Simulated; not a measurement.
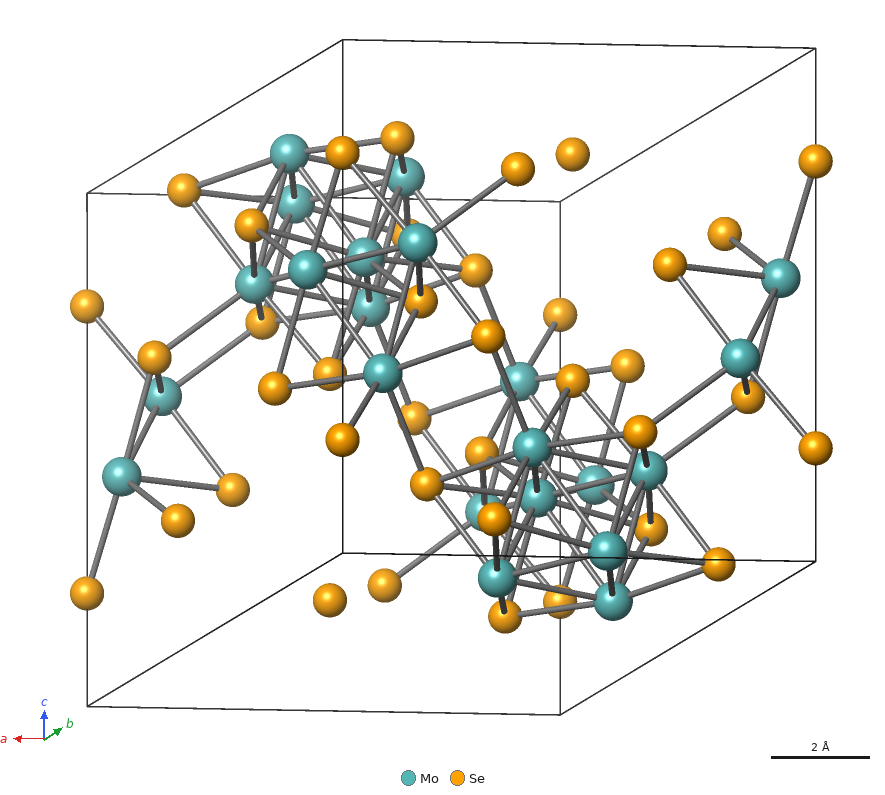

Structure drawing (ball-and-stick), viewed from a general direction. The lines enclose the conventional unit cell; boundary atoms appear with their images. Cell: a = 9.732 Å, b = 9.732 Å, c = 11.430 Å, α = 90.00°, β = 90.00°, γ = 120.00°.

Caption:

- The solid is Mo3Se4.
- It takes space group R-3 (No. 148) on a rhombohedral (trigonal R) lattice.
- Counting shared atoms by their share gives 18 Mo, 24 Se, or 42 atoms.
- Taking every contact within bonding distance, one finds Mo 9 and Se 3 to 4 (mean 3.8).

Origin of the cell: a structure as deposited in the Crystallography Open Database. The cell was then strained or its atoms displaced on purpose. The atoms were relaxed in a fixed cell with the program, DFT, PBE, plane-wave PAW, scalar-relativistic, frozen cores.

The run behind this (14 atoms in its input) needed 64 s (wall time) on 4 threads of Intel Xeon Platinum 8488C (Sapphire Rapids), with a peak memory of 2 GiB. The host was shared with other jobs. The program was a development build.
